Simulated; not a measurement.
## Al2O3 (R-3c): the host for defect calculations

Aim: the runs on the perfect crystal Al2O3 (R-3c) that a defect calculation needs first.

Program: an electronic-structure code. Level of theory: plane-wave PAW DFT, PBEsol; relaxation of the host's cell and atoms, in the first sound run; inputs show where later runs differ. Results are calculated unless marked as measured.

### Step 1. The structure

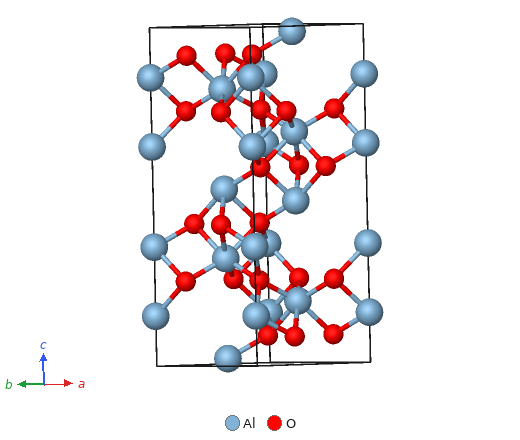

The starting structure, seen from a free direction (aluminium light blue, oxygen red). This picture shows the conventional cell, with its axes. Some periodic images of atoms are drawn too.

### Step 2. Host cell relaxation

Lattice and positions are set free, within the symmetry that the program keeps.

File cell/input.yaml:

```yaml
crystal:
  lattice:
    - [2.4025136, 1.3870919, 4.3720844]
    - [-2.4025136, 1.3870919, 4.3720844]
    - [0.0, -2.7741838, 4.3720844]
  atoms:
    - { symbol: Al, position: [0.647904, 0.647904, 0.647904] }
    - { symbol: Al, position: [0.852096, 0.852096, 0.852096] }
    - { symbol: Al, position: [0.147904, 0.147904, 0.147904] }
    - { symbol: Al, position: [0.352096, 0.352096, 0.352096] }
    - { symbol: O, position: [0.4438545, 0.0561455, 0.75] }
    - { symbol: O, position: [0.9438545, 0.25, 0.5561455] }
    - { symbol: O, position: [0.0561455, 0.75, 0.4438545] }
    - { symbol: O, position: [0.75, 0.4438545, 0.0561455] }
    - { symbol: O, position: [0.25, 0.5561455, 0.9438545] }
    - { symbol: O, position: [0.5561455, 0.9438545, 0.25] }
basis:
  ecutwfc: 420
  xc_grid: 2
hamiltonian:
  xc: pbesol
kpoints:
  mp_grid: { grid: [7, 7, 7] }
scf:
  occupations: { method: fixed }
  max_iter: 100
relax:
  f_tol: 0.005
  max_steps: 60
  cell: {}
output:
  forces: true
  stress: true
checkpoint:
  write: "../cell.run"
  compress: false
  write_wavefunctions: false
  write_every: 100000
```

On the command line:

```sh
$ dft run input.yaml --threads 8 --pin off --max-ram 22609MiB --backend cpu --events-out ev --progress --plain --runs-dir out
```

Numbers of over 12 decimals in the logs are rounded to 6 here.

The program printed:

```text
[... repeated set-up lines and file paths are left out, and long positions are rounded to six places ...]
Engine: dft, aarch64-unknown-linux-gnu
Pseudopotentials: kind: paw
Pseudopotential: Al, paw, valence charge 3, recommended cutoff 420 eV (normal), Al.paw
Pseudopotential: O, paw, valence charge 6, recommended cutoff 420 eV (normal), O.paw
Functional definition: PBEsol
  exchange = pbesol_x
  correlation = pbesol_c
Crystal: 10 atoms, lattice volume = 87.420 Å³
Basis set: ecut = 420 eV, 1707 PW (Γ), exchange–correlation on 72×72×72 points (8 copies of the dense FFT grid, shifted against one another)
Bands: 34, of which v1, the nominal top of the filled ones, is band 24 counted from 1 (23 counted from 0)
Symmetry: 12 space group operations
Space group: R-3c (ITA 167), of the structure as read, at distance tolerance 4.4e-5 Å
k-points: 44 of 343
Non-local potential: Al, projectors of the file, l = 0: 2, l = 1: 2, l = 2: 1
Non-local potential: O, projectors of the file, l = 0: 2, l = 1: 2, l = 2: 1
PAW form: soft (Blöchl's): semilocal exchange-correlation on the pseudo side does not see the compensation charge
PAW frozen core: Al, regenerated for the run's functional, and the local potential with it (the file was generated under x = pbe(κ = 0.804, μ = 0.219515), c = pbe(β = 0.066725))
PAW frozen core: O, regenerated for the run's functional, and the local potential with it (the file was generated under x = pbe(κ = 0.804, μ = 0.219515), c = pbe(β = 0.066725))
PAW one-centre angular grid: Al, 110 points (default); XC on 64 Gauss nodes
PAW one-centre angular grid: O, 110 points (default); XC on 64 Gauss nodes
Initial density: superposition of atomic densities (neutral atoms: chi_scale 0, normalization atom), corrected by the library's trained network
Initial wavefunctions: pseudopotential atomic-orbital guess
Functional: x = pbesol(κ = 0.804, μ = 0.123457), c = pbesol(β = 0.046)
SCF iter   1: F=—  HF=-5478.871218 eV  |F-HF|=—  |Δ(HF+E_count)|=         —  Δρ=1.60e-2  dr2=1.70e-1  ethr=1.77e-3  ⟨swp⟩=5.2  Hψ=5970  notcnv=0  defer=326
preconditioner: auto → Resta (q_TF=auto, 2.469 Å⁻¹)  ε∞=3.6  [insulator: Δε(μ)=5.664 eV  Ē_g=17.047 eV  n_scr=20 (ndim 8)  ℏωp=27.5 eV  f_vac=0.000  ε∞_Penn≈3.6]
SCF iter   2: F=—  HF=-5478.820081 eV  |F-HF|=—  |Δ(HF+E_count)|=   5.11e-2  Δρ=2.05e-3  dr2=1.57e-3  ethr=3.55e-4  ⟨swp⟩=2.6  Hψ=2769  notcnv=0  defer=350
SCF iter   3: F=—  HF=-5478.820249 eV  |F-HF|=—  |Δ(HF+E_count)|=   1.68e-4  Δρ=1.10e-3  dr2=5.56e-4  ethr=3.26e-6  ⟨swp⟩=2.0  Hψ=1737  notcnv=0  defer=308
automatic band count: iteration 3 solves 33 bands in place of 34: the levels show a gap, and the empty bands left out lie too high to hold charge; the band table lists the bands solved (type scf.n_extra_bands for more)
SCF iter   4: F=—  HF=-5478.820319 eV  |F-HF|=—  |Δ(HF+E_count)|=   7.02e-5  Δρ=8.12e-5  dr2=5.01e-6  ethr=1.16e-6  ⟨swp⟩=2.4  Hψ=2173  notcnv=0  defer=300
SCF iter   5: F=—  HF=-5478.820331 eV  |F-HF|=—  |Δ(HF+E_count)|=   1.19e-5  Δρ=1.75e-5  dr2=2.14e-7  ethr=1.04e-8  ⟨swp⟩=2.6  Hψ=2454  notcnv=0  defer=200
SCF iter   6: F=-5478.820331 eV  HF=-5478.820331 eV  |F-HF|=4.58e-9  |Δ(HF+E_count)|=   5.94e-8  Δρ=2.92e-6  dr2=9.98e-9  ethr=2.08e-10  ⟨swp⟩=4.0  Hψ=4531  notcnv=0
SCF 1 converged in 6 iterations: F = -5478.820331 eV  dr2 = 9.98e-9
  greatest PAW one-centre occupation: 0.857 electrons in one spin orbital (limit 2), on the O atom at site 9 (counted from 0), in its partial waves of l = 0
relax step   1: F+E_penalty+E_count = -5478.82033109 eV  Δ(F+E_penalty+E_count) = +0.000e0 eV  max|allowed force component| = 4.971e-2 eV/Å  Δτ_max = 0.0000 Å  P = -4.850 GPa  Ω = 87.420 Å³  (6 SCF iters, dr2 threshold 1.00e-7 eV, accepted)
[... the SCF cycles and remarks between the steps are left out from here to the last step ...]
relax step   2: F+E_penalty+E_count = -5478.84382496 eV  Δ(F+E_penalty+E_count) = -2.349e-2 eV  max|allowed force component| = 2.821e-2 eV/Å  Δτ_max = 0.0021 Å  P = -2.660 GPa  Ω = 86.618 Å³  energy of the carried Pulay correction = +4.597e-3 eV  (5 SCF iters, dr2 threshold 1.00e-6 eV, accepted)
relax step   3: F+E_penalty+E_count = -5478.85709568 eV  Δ(F+E_penalty+E_count) = -1.327e-2 eV  max|allowed force component| = 3.007e-2 eV/Å  Δτ_max = 0.0006 Å  P = +0.049 GPa  Ω = 85.677 Å³  energy of the carried Pulay correction = +1.005e-2 eV  (5 SCF iters, dr2 threshold 1.00e-6 eV, accepted)
relax step   4: F+E_penalty+E_count = -5478.85714019 eV  Δ(F+E_penalty+E_count) = -4.451e-5 eV  max|allowed force component| = 1.533e-2 eV/Å  Δτ_max = 0.0008 Å  P = +0.008 GPa  Ω = 85.686 Å³  energy of the carried Pulay correction = +9.997e-3 eV  (4 SCF iters, dr2 threshold 5.65e-8 eV, accepted)
relax step   5: F+E_penalty+E_count = -5478.85713552 eV  Δ(F+E_penalty+E_count) = +4.671e-6 eV  max|allowed force component| = 4.932e-3 eV/Å  Δτ_max = 0.0007 Å  P = -0.009 GPa  Ω = 85.692 Å³  energy of the carried Pulay correction = +9.965e-3 eV  (4 SCF iters, dr2 threshold 1.47e-8 eV, accepted)
relax step   6: F+E_penalty+E_count = -5478.84826372 eV  Δ(F+E_penalty+E_count) = +8.872e-3 eV  max|allowed force component| = 4.627e-3 eV/Å  Δτ_max = 0.0000 Å  P = -0.205 GPa  Ω = 85.692 Å³  stress off target by 2.09e-1 GPa  SCF on the basis re-selected at this cell (its energy is not comparable with the rows above)  (5 SCF iters)
relax step   7: F+E_penalty+E_count = -5478.84871385 eV  Δ(F+E_penalty+E_count) = -4.501e-4 eV  max|allowed force component| = 2.287e-5 eV/Å  Δτ_max = 0.0003 Å  P = -0.004 GPa  Ω = 85.622 Å³  energy of the carried Pulay correction = +4.012e-4 eV  (4 SCF iters, dr2 threshold 1.09e-7 eV, accepted)
iter 1 solved again at ethr=1.91e-8 eV; its pass at ethr=3.10e-3 eV (dr2=9.16e-6 eV) is discarded
SCF iter   1: F=—  HF=-5478.848232 eV  |F-HF|=—  |Δ(HF+E_count)|=         —  Δρ=1.11e-5  dr2=2.52e-8  ethr=1.91e-8  ⟨swp⟩=3.0  Hψ=9935  notcnv=0  defer=347
SCF iter   2: F=—  HF=-5478.848243 eV  |F-HF|=—  |Δ(HF+E_count)|=   1.03e-5  Δρ=5.10e-6  dr2=7.93e-9  ethr=5.25e-11  ⟨swp⟩=2.0  Hψ=2354  notcnv=0  defer=334
SCF iter   3: F=—  HF=-5478.848243 eV  |F-HF|=—  |Δ(HF+E_count)|=   4.40e-9  Δρ=1.99e-6  dr2=1.46e-9  ethr=1.65e-11  ⟨swp⟩=2.1  Hψ=2149  notcnv=0  defer=334
SCF iter   4: F=—  HF=-5478.848243 eV  |F-HF|=—  |Δ(HF+E_count)|=  8.91e-10  Δρ=3.33e-7  dr2=1.00e-10  ethr=3.04e-12  ⟨swp⟩=3.0  Hψ=2517  notcnv=0  defer=334
SCF iter   5: F=-5478.848243 eV  HF=-5478.848243 eV  |F-HF|=3.64e-12  |Δ(HF+E_count)|=  3.82e-11  Δρ=7.31e-8  dr2=3.20e-12  ethr=1.00e-12  ⟨swp⟩=4.0  Hψ=4574  notcnv=0
SCF 8 converged in 5 iterations: F = -5478.848243 eV  dr2 = 3.20e-12
relax step   8: F+E_penalty+E_count = -5478.84824275 eV  Δ(F+E_penalty+E_count) = +4.711e-4 eV  max|allowed force component| = 4.126e-5 eV/Å  Δτ_max = 0.0000 Å  P = -0.009 GPa  Ω = 85.622 Å³  stress off target by 9.19e-3 GPa  SCF on the basis re-selected at this cell (its energy is not comparable with the rows above)  (5 SCF iters)
basis re-selected at this cell: Δ(F+E_penalty+E_count) = +4.711e-4 eV, ΔP = -0.005 GPa vs the last step (what re-selecting the basis moved, of the pressure what is left beyond the Pulay correction that the steps carried, after the strain that the cell walked [...]
SCF converged after 5 iterations
Free energy (F): -5478.848243 eV
Harris-Foulkes:  -5478.848243 eV  (|F-HF|=3.64e-12)
Internal energy: -5478.848243 eV  (E = F + TS)
E sigma→0 (E₀):  -5478.848243 eV
Fermi energy:    7.540257 eV
--- Per-component energies (eV) ---
  E_band       = 58.003500
  E_kinetic    = 1178.143740
  E_local      = -1978.782719  (includes V_loc(G=0)·N_el)
  E_nonlocal   = 326.503290
  E_hartree    = 728.900893
  E_xc         = -605.825314
  E_vxc        = -692.594705  (∫ρ·V_xc dr)
  E_paw        = -2736.808600  (= ΣΔE_a)
  E_vpaw       = -233.082956  (= ΣTr[D̂ρ^β])
  E_aug_tail   = 0.015146  (compensation charges beyond the density's cutoff)
  E_ewald      = -2391.282962
  E_core_change = 0.288284  (= ΣΔE_core)
  E_smearing   = -0.000000  (= −TS)
  E_closure    = 0.000000  (closes the sum)
  Σ components = -5478.848243   (vs F -5478.848243, Δ=0.00e0)
--- Forces (eV/Å), atoms counted from 1 ---
  atom   1  Al     0.00000000     0.00000000     0.00000657
  atom   2  Al    -0.00000000    -0.00000000    -0.00000657
  atom   3  Al     0.00000000     0.00000000     0.00000657
  atom   4  Al     0.00000000    -0.00000000    -0.00000657
  atom   5  O     -0.00004126    -0.00000000     0.00000000
  atom   6  O     -0.00002063    -0.00003573     0.00000000
  atom   7  O      0.00002063     0.00003573     0.00000000
  atom   8  O      0.00002063    -0.00003573     0.00000000
  atom   9  O     -0.00002063     0.00003573    -0.00000000
  atom  10  O      0.00004126     0.00000000     0.00000000
  max |Σ_I F_I| component: 1.79e-17 eV/Å
--- Stress (GPa, compression-positive) ---
       -0.009185      -0.000000      -0.000000
       -0.000000      -0.009185       0.000000
       -0.000000      -0.000000      -0.007187
  P = ⅓ Tr σ = -0.0085 GPa (-0.085 kbar)
--- Relaxed structure (6 steps of the walk, 6 accepted, 2 SCFs on fresh bases) ---
  F+E_penalty+E_count = -5478.84824275 eV   max|allowed force component| = 4.126e-5 eV/Å   (the final SCF, on the basis selected at the relaxed cell)
  cell:  # Å, volume = 85.6225 Å³
    - [2.386934, 1.378097, 4.338269]
    - [-2.386934, 1.378097, 4.338269]
    - [0, -2.756194, 4.338269]
  atoms:
    - { symbol: Al, position: [0.647921, 0.647921, 0.647921] }
    - { symbol: Al, position: [0.852079, 0.852079, 0.852079] }
    - { symbol: Al, position: [0.147921, 0.147921, 0.147921] }
    - { symbol: Al, position: [0.352079, 0.352079, 0.352079] }
    - { symbol: O, position: [0.444140, 0.055860, 0.75] }
    - { symbol: O, position: [0.944140, 0.250000, 0.555860] }
    - { symbol: O, position: [0.055860, 0.750000, 0.444140] }
    - { symbol: O, position: [0.75, 0.444140, 0.055860] }
    - { symbol: O, position: [0.250000, 0.555860, 0.944140] }
    - { symbol: O, position: [0.555860, 0.944140, 0.250000] }
```

It took 22 s on 8 threads of Arm Neoverse V2, shared host; peak memory 0.51 GiB; 45 s of CPU time.

Relaxation path:

| step | energy less that of the first step (eV) | largest force component (eV/Å) | pressure (GPa) | volume (Å³) |
| --- | --- | --- | --- | --- |
| 1 | 0.0000 | 0.0497 | -4.85 | 87.42 |
| 2 | -0.0235 | 0.0282 | -2.66 | 86.62 |
| 3 | -0.0368 | 0.0301 | 0.05 | 85.68 |
| 4 | -0.0368 | 0.0153 | 0.01 | 85.69 |
| 5 | -0.0368 | 0.0049 | -0.01 | 85.69 |
| 6 | -0.0279 | 0.0046 | -0.20 | 85.69 |
| 7 | -0.0284 | 0.0000 | 0.00 | 85.62 |
| 8* | -0.0279 | 0.0000 | -0.01 | 85.62 |

Relaxation steps marked * repeat the geometry before them on a plane-wave basis chosen anew for their cell, so energy and pressure can jump there. The log counts 2 steps on a newly chosen plane-wave basis, not all of them marked here; energy and pressure can jump at such steps.

Forces are held to the 12 operations that the run works with; a distortion that breaks them can't arise in this run.

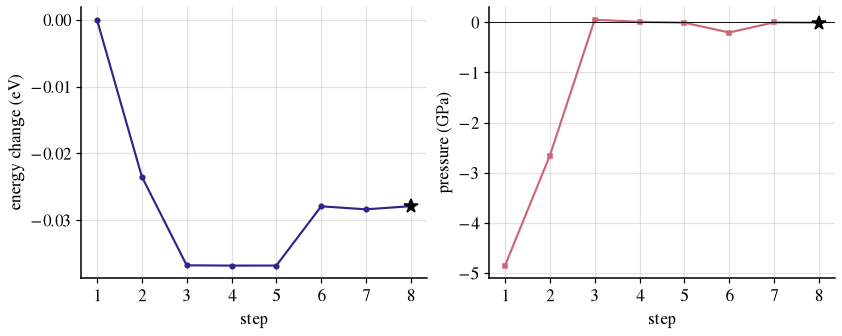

Energy and pressure along the relaxation. Stars mark steps on a basis chosen anew.

| conventional cell, symmetrised | before | after | change |
| --- | --- | --- | --- |
| a (Å) | 4.805 | 4.774 | -0.6 % |
| b (Å) | 4.805 | 4.774 | -0.6 % |
| c (Å) | 13.116 | 13.015 | -0.8 % |
| volume (Å³/atom) | 8.74 | 8.56 | -2.1 % |

Numbers from this step:

| Item | Value |
| --- | --- |
| pressure | -0.008519 GPa |

The relaxation ends with a largest force component of 4.1e-5 eV/Å and a pressure of -0.01 GPa.

### Step 3. Dielectric tensors of the host

The response to a uniform electric field gives the electronic dielectric tensor.

This step: plane-wave PAW DFPT, PBEsol; dielectric tensors, Born charges and zone-centre modes of the host.

File eps/input.yaml:

```yaml
crystal:
  lattice:
    - [2.3869337137, 1.3780968221, 4.3382690299]
    - [-2.3869337137, 1.3780968221, 4.3382690299]
    - [0.0, -2.7561936443, 4.3382690299]
  atoms:
    - { symbol: Al, position: [0.6479208861, 0.6479208861, 0.6479208861] }
    - { symbol: Al, position: [0.8520791139, 0.8520791139, 0.8520791139] }
    - { symbol: Al, position: [0.1479208861, 0.1479208861, 0.1479208861] }
    - { symbol: Al, position: [0.3520791139, 0.3520791139, 0.3520791139] }
    - { symbol: O, position: [0.4441402346, 0.0558597654, 0.75] }
    - { symbol: O, position: [0.9441402346, 0.25, 0.5558597654] }
    - { symbol: O, position: [0.0558597654, 0.75, 0.4441402346] }
    - { symbol: O, position: [0.75, 0.4441402346, 0.0558597654] }
    - { symbol: O, position: [0.25, 0.5558597654, 0.9441402346] }
    - { symbol: O, position: [0.5558597654, 0.9441402346, 0.25] }
basis:
  ecutwfc: 420
hamiltonian:
  xc: pbesol
kpoints:
  mp_grid: { grid: [6, 6, 6] }
scf:
  occupations: { method: fixed }
  max_iter: 100
phonons:
  method: dfpt
  dielectric: true
  rigid_motions: translations
```

The program printed:

```text
[...]
Crystal: 10 atoms, lattice volume = 85.622 Å³
Basis set: ecut = 420 eV, 1653 PW (Γ), exchange–correlation on 72×72×72 points (8 copies of the dense FFT grid, shifted against one another)
Bands: 34, of which v1, the nominal top of the filled ones, is band 24 counted from 1 (23 counted from 0)
Symmetry: 12 space group operations
k-points: 112 of 216 (irreducible under 1 space group operation, time reversal used)
[...]
SCF iter   1: F=—  HF=-5478.899070 eV  |F-HF|=—  |Δ(HF+E_count)|=         —  Δρ=1.61e-2  dr2=1.68e-1  ethr=1.77e-3  ⟨swp⟩=5.1  Hψ=15355  notcnv=0  defer=827
[...]
SCF iter   8: F=-5478.848116 eV  HF=-5478.848116 eV  |F-HF|=9.09e-13  |Δ(HF+E_count)|=  1.20e-10  Δρ=1.02e-7  dr2=7.19e-12  ethr=1.00e-12  ⟨swp⟩=15.5  Hψ=26430  notcnv=0
SCF 1 converged in 8 iterations: F = -5478.848116 eV  dr2 = 7.19e-12
[...]
NSCF: frozen V_eff on 6 k-points
DFPT response loops at Γ: preconditioner auto → none (the input reference at scf.mixing.eps_inf says where Resta's filter doesn't serve); β = 0.50; Broyden in place of MSR1
SCF converged after 8 iterations
Free energy (F): -5478.848116 eV
[...]
Internal energy: -5478.848116 eV  (E = F + TS)
E sigma→0 (E₀):  -5478.848116 eV
Fermi energy:    7.540257 eV
[...]
--- Band table (eV; the first three rows and the last of 112) ---
[...]
[... further k-points left out ...]
--- Phonons (Γ-DFPT): 5 representative perturbations + reference, on 112 of 216 k-points (Σ response iterations 18) ---
  k mesh reduced under 1 symmetry operation, with k and −k counted as one. Each operation leaves every solved perturbation unchanged. A smaller set is not considered because the run solves the response to a homogeneous field
  ASR residual: 4.403e-5 → 0.000e0 eV/Å²; symmetrization residual: 3.577e-5 eV/Å²
  ASR residual per site (eV/Å²): 1.95e-5 1.95e-5 1.95e-5 1.95e-5 4.40e-5 4.40e-5 4.40e-5 4.40e-5 4.40e-5 4.40e-5
  Γ frequencies (cm⁻¹): 0.00 0.00 0.00 297.49 363.68 363.68 376.61 376.61 383.42 405.35 420.41 420.41 424.97 424.97 433.50 433.50 514.15 556.37 556.37 561.85 561.85 567.45 589.11 613.94 613.94 624.27 673.96 729.12 729.12 730.73
  ε∞ (high-frequency dielectric tensor):
        3.295622     0.000000    -0.000000
       -0.000000     3.295622     0.000000
        0.000000     0.000000     3.257177
  ε⁰ (static dielectric tensor: ions relaxed, cell fixed):
        9.716992     0.000000    -0.000000
        0.000000     9.716992    -0.000000
       -0.000000    -0.000000    11.805429
  ε⁰ − ε∞ (ionic part):
        6.421370     0.000000    -0.000000
        0.000000     6.421370    -0.000000
       -0.000000    -0.000000     8.548252
  softest optical mode at Γ: 297.49 cm⁻¹; the repairs (sum rule, projections) moved no ω² at Γ by more than (4.40 cm⁻¹)²
  Born effective charges Z* (e; rows j = field, columns β = displacement):
    site 0:
         2.98076   -0.03049   -0.00000
         0.03049    2.98076    0.00000
         0.00000    0.00000    2.94701
    site 1:
         2.98076    0.03049    0.00000
        -0.03049    2.98076    0.00000
        -0.00000    0.00000    2.94701
    site 2:
         2.98076    0.03049    0.00000
        -0.03049    2.98076    0.00000
        -0.00000    0.00000    2.94701
    site 3:
         2.98076   -0.03049   -0.00000
         0.03049    2.98076    0.00000
         0.00000    0.00000    2.94701
    site 4:
        -2.08820   -0.00000    0.00000
        -0.00000   -1.88614    0.27217
        -0.00000    0.36582   -1.96467
    site 5:
        -1.93666   -0.08749    0.23570
        -0.08749   -2.03769   -0.13608
         0.31681   -0.18291   -1.96467
    site 6:
        -1.93666   -0.08749    0.23570
        -0.08749   -2.03769   -0.13608
         0.31681   -0.18291   -1.96467
    site 7:
        -1.93666    0.08749   -0.23570
         0.08749   -2.03769   -0.13608
        -0.31681   -0.18291   -1.96467
    site 8:
        -1.93666    0.08749   -0.23570
         0.08749   -2.03769   -0.13608
        -0.31681   -0.18291   -1.96467
    site 9:
        -2.08820   -0.00000    0.00000
        -0.00000   -1.88614    0.27217
         0.00000    0.36582   -1.96467
  Z* charge neutrality: 6.913e-5 e pre-enforcement
  k-mesh period / interband length: 28.6 Å / 1.27 Å = 22.49 at k = (0.0000, 0.0000, 0.0000), direct gap 6.030 eV — 14 or more, which is no proof of convergence
  optical modes at Γ without the LO–TO term, one row a degenerate level:
      ω (cm⁻¹)  modes    IR ((D/Å)²/amu)
        297.49      1             0.0000
[...]
optical modes at Γ + LO–TO along q̂ = [1.0000, 0.0000, 0.0000]:
      ω (cm⁻¹)  modes    IR ((D/Å)²/amu)
[...]
optical modes at Γ + LO–TO along q̂ = [0.0000, 1.0000, 0.0000]:
      ω (cm⁻¹)  modes    IR ((D/Å)²/amu)
[...]
optical modes at Γ + LO–TO along q̂ = [0.0000, 0.0000, 1.0000]:
      ω (cm⁻¹)  modes    IR ((D/Å)²/amu)
[...]
433.50      2             0.0000
        487.07      1             2.0577
        514.15      1             0.0000
        556.37      2            81.2406
        561.85      2             0.0000
        589.11      1             0.0000
        613.94      2             7.1723
        624.27      1             0.0000
        673.96      1             0.0000
        729.12      2             0.0000
        730.73      1             0.0000
        850.41      1            62.2010
```

Run time: 83 s. Hardware: 8 threads; peak memory 1.5 GiB.

Electronic dielectric tensor:

```
3.30 0.00 0.00
0.00 3.30 0.00
0.00 0.00 3.26
```

Static dielectric tensor:

```
 9.72  0.00  0.00
 0.00  9.72  0.00
 0.00  0.00 11.81
```

The principal values of the electronic dielectric tensor are 3.26, 3.30 and 3.30. The principal values of the static dielectric tensor are 9.72, 9.72 and 11.81.

[end of part 1 of 3]

[Logs are printed without paths, hosts, clocks, repeated set-up lines and the standing remarks that a program may print on its own settings, such as how far it seeks lower states.]

[Hosts, paths, dates, database ids (printed as entryN), source tags and the programs' standing remarks are cut or masked in the printed files.]

[Runs of the host that timed out are not shown.]

[For some hosts the program warned that the k-mesh of the response run may be too coarse for force constants and the static dielectric constant; such warnings are not always shown.]
